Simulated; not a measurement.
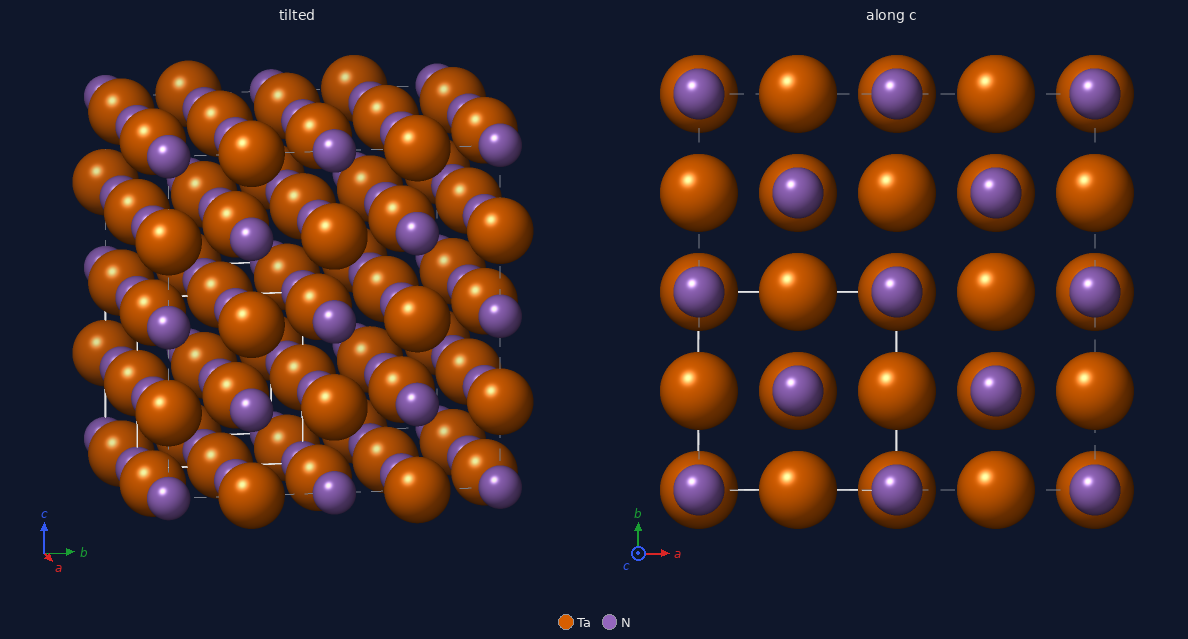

Spheres-only representation of a periodic structure, projected slightly off an axis and along the c axis. The structure is repeated 2×2×2 times; solid lines mark one drawn cell (a repeat of the simulation cell). Cell: a = 4.358 Å, b = 4.358 Å, c = 4.489 Å, α = 90.00°, β = 90.00°, γ = 90.00°.

- The structure is one of TaN.
- Strictly the space group is I4/mmm (No. 139, within 0.01 Å). It is a distorted form of a face-centred cubic structure, space group Fm-3m (No. 225) within 0.25 Å: rock salt (NaCl type).
- Counting shared atoms by their share gives 4 Ta, 4 N, or 8 atoms.

It derives from a structure as deposited in the Crystallography Open Database. The cell was then strained or its atoms displaced on purpose. A calculation with the program used it as input.

At this level of theory the cell isn't at rest (stretched, at -5 GPa), so its distances can differ from those at equilibrium, the more so the softer the solid.

The run behind this (2 atoms in its input) took 28 s of wall time on one thread of Arm Neoverse V1, with a peak memory of 0.43 GiB. The host was shared, and the program was a development build.
